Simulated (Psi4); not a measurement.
**CClF3 (SMILES FC(F)(F)Cl) at HF/def2-SVPD**

Aim: the energy change on altering one bond length of CClF3 at HF/def2-SVPD, from 2 runs. 

The results are computed with Psi4 1.11.

2 further runs of the same task are left out: 2 set aside as unsound or not needed.

**What was measured.**

NIST CCCBDB quotes, for the gas: dipole moment 0.5 D.

How close the calculation comes is told below.

### 1 The system as given

CClF3 has 5 atoms, charge 0, and is taken as a singlet. SMILES: `FC(F)(F)Cl`. The shape is that of a PBE0-D4/def2-TZVP optimisation.

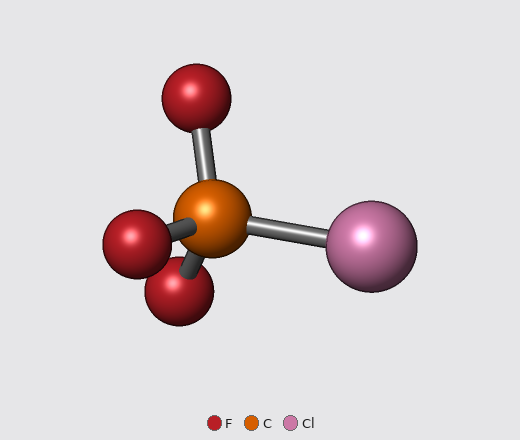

Viewed from a chosen angle; fluorine red, carbon orange, chlorine pink.

### 2 A single-point energy at HF/def2-SVPD

cclf3.inp

```
memory 1.6 GB

molecule molecule1 {
  0 1
  F      0.213700     0.019100     1.326100
  C     -0.002200    -0.082500     0.026100
  F     -1.249600    -0.474600    -0.167100
  F      0.811700    -0.999000    -0.468500
  Cl     0.276300     1.463300    -0.758000
  units angstrom
  symmetry c1
  no_reorient
  no_com
}

set basis def2-SVPD
set puream true
set e_convergence 1e-09
set d_convergence 1e-08
set scf_type pk

e_tot, wfn = energy('scf', return_wfn=True)
oeprop(wfn, 'LOWDIN_CHARGES', 'MAYER_INDICES', 'MULLIKEN_CHARGES', title='SCF')
print_variables()
```

Launch:

```console
$ psi4 -n 1 cclf3.inp cclf3.out
```

cclf3.out:

```text
[...]
  Running in c1 symmetry.
[...]
  Nuclear repulsion =  251.228625177234051
[...]
  Multiplicity = 1
[...]
  Nalpha       = 25
  Nbeta        = 25
[...]
    Number of basis functions: 116
[...]
   @RHF iter   1:  -795.14120561328423   -1.04232e-01   5.15932e-03 DIIS/ADIIS
[...]
   @RHF iter  11:  -795.28962032542267   -1.13687e-12   1.99105e-09 DIIS
[...]
    Orbital Energies [Eh]
    ---------------------
    Doubly Occupied:
       1A   -104.856121     2A    -26.376857     3A    -26.376846
       4A    -26.376815     5A    -11.595870     6A    -10.616757
       7A     -8.091932     8A     -8.088015     9A     -8.088015
      10A     -1.760812    11A     -1.655883    12A     -1.655862
      13A     -1.188488    14A     -0.977633    15A     -0.874486
      16A     -0.874481    17A     -0.835001    18A     -0.751198
      19A     -0.751194    20A     -0.705715    21A     -0.705706
      22A     -0.686405    23A     -0.605945    24A     -0.509784
      25A     -0.509783
[...]
  @RHF Final Energy:  -795.28962032542267
   => Energetics <=
    Nuclear Repulsion Energy =            251.2286251772340506
    One-Electron Energy =               -1602.0052806622359185
    Two-Electron Energy =                 555.4870351595791362
    Total Energy =                       -795.2896203254226748
[...]
 Multipole Moments:
 ------------------------------------------------------------------------------------
     Multipole            Electronic (a.u.)      Nuclear  (a.u.)        Total (a.u.)
 ------------------------------------------------------------------------------------
 L = 1.  Multiply by 2.5417464519 to convert [e a0] to [Debye]
 Dipole X            :         -5.0045050            5.0381988            0.0336938
 Dipole Y            :        -21.1495948           21.3361418            0.1865469
 Dipole Z            :         12.2168288          -12.3113767           -0.0945479
 Magnitude           :                                                    0.2118356
[...]
  Mulliken Charges: (a.u.)
   Center  Symbol    Alpha    Beta     Spin     Total
       1     F     4.77017  4.77017  0.00000 -0.54034
       2     C     1.97056  1.97056  0.00000  2.05887
       3     F     4.77019  4.77019  0.00000 -0.54038
       4     F     4.77018  4.77018  0.00000 -0.54037
       5    CL     8.71889  8.71889  0.00000 -0.43779
   Total alpha = 25.00000, Total beta = 25.00000, Total charge = -0.00000
  Lowdin Charges: (a.u.)
   Center  Symbol    Alpha    Beta     Spin     Total
       1     F     4.57234  4.57234  0.00000 -0.14467
[...]
```

Wall time 3.3 s (1 thread of Intel Xeon 6975P-C (Granite Rapids), shared host); peak memory 0.53 GiB.

### 3 The distorted shape: energy and forces at HF/def2-SVPD

job.in

```
memory 1600 MB

molecule m {
  F     -0.009092    -1.217498     1.953359
  C     -0.224992    -1.319098     0.653359
  F     -1.472392    -1.711198     0.460159
  F      0.588908    -2.235598     0.158759
  Cl     0.276300     1.463300    -0.758000
  symmetry c1
}

set {
  basis def2-SVPD
  reference rhf
  puream true
  e_convergence 1e-09
  d_convergence 1e-08
  scf_type pk
}

E, wfn = gradient("hf", return_wfn=True)
```

Launch:

```console
$ psi4 -n 1 job.in job.out
```

job.out:

```text
[...]
  Running in c1 symmetry.
[...]
  Nuclear repulsion =  205.325109922870837
[...]
  Multiplicity = 1
[...]
  Nalpha       = 25
  Nbeta        = 25
[...]
    Number of basis functions: 116
[...]
   @RHF iter   1:  -794.80084210948553   -4.77148e-01   6.11969e-03 ADIIS/DIIS
[...]
   @RHF iter  13:  -795.09905591400536   -4.77485e-12   5.57175e-09 DIIS
[...]
    Orbital Energies [Eh]
    ---------------------
    Doubly Occupied:
       1A   -104.802106     2A    -26.453009     3A    -26.452998
       4A    -26.452967     5A    -11.689460     6A    -10.556474
       7A     -8.030856     8A     -8.027919     9A     -8.027919
      10A     -1.820240    11A     -1.717486    12A     -1.717464
      13A     -1.047856    14A     -1.021577    15A     -0.930828
      16A     -0.930823    17A     -0.884168    18A     -0.801570
      19A     -0.801563    20A     -0.765154    21A     -0.765144
      22A     -0.751224    23A     -0.439426    24A     -0.439426
      25A     -0.404695
[...]
  @RHF Final Energy:  -795.09905591400536
   => Energetics <=
    Nuclear Repulsion Energy =            205.3251099228708370
    One-Electron Energy =               -1509.3836271491059051
    Two-Electron Energy =                 508.9594613122297915
    Total Energy =                       -795.0990559140053620
[...]
 Multipole Moments:
 ------------------------------------------------------------------------------------
     Multipole            Electronic (a.u.)      Nuclear  (a.u.)        Total (a.u.)
 ------------------------------------------------------------------------------------
 L = 1.  Multiply by 2.5417464519 to convert [e a0] to [Debye]
 Dipole X            :         -0.4873942            0.2289740           -0.2584202
 Dipole Y            :         -2.7053943            1.2707078           -1.4346865
 Dipole Z            :          1.3723625           -0.6445491            0.7278133
 Magnitude           :                                                    1.6293614
[...]
  -Total Gradient:
     Atom            X                  Y                   Z
    ------   -----------------  -----------------  -----------------
       1        0.003156592471    -0.024660651063     0.064542635022
       2        0.015244302336     0.084453114467    -0.042814434814
       3       -0.053201079966    -0.043673415760     0.007053332599
       4        0.026197604867    -0.063872611045    -0.004558811036
       5        0.008602580294     0.047753563399    -0.024222721767
[...]
```

Wall time 6.9 s (1 thread of Intel Xeon 6975P-C (Granite Rapids), shared host); peak memory 0.53 GiB.

### 4 Outcome

At HF/def2-SVPD:

| quantity | value |
| --- | --- |
| first shape: total energy | -795.28962 Eh |
| first shape: dipole moment | 0.54 D |
| first shape: HOMO energy | -13.87 eV |
| first shape: LUMO energy | 2.50 eV |
| first shape: HOMO–LUMO gap | 16.37 eV |
| distorted shape: total energy | -795.09906 Eh |
| distorted shape: dipole moment | 4.14 D |
| distorted shape: HOMO energy | -11.01 eV |
| distorted shape: LUMO energy | -3.50 eV |
| distorted shape: HOMO–LUMO gap | 7.52 eV |
| distorted shape: largest force on an atom | 4.932 eV/Å |
| energy change with the C2–Cl5 bond stretched from 1.756 to 3.160 Å | 5.186 eV |

One bond (distorted shape) is far stretched, which a spin-restricted single reference describes badly; a broken-symmetry solution may lie lower. With the C2–Cl5 bond stretched from 1.756 to 3.160 Å the energy rises by 5.19 eV (500 kJ/mol). The first shape isn't relaxed at this level, so the change isn't measured from a minimum. A restricted reference can't describe the breaking bond well at this length. Mulliken charges (first shape) run from -0.54 on F3 to +2.06 on C2; in a basis this large or diffuse they mean little. The measured dipole moment is 0.50 D (NIST CCCBDB); the computed value is 0.04 D (8 %) too high.
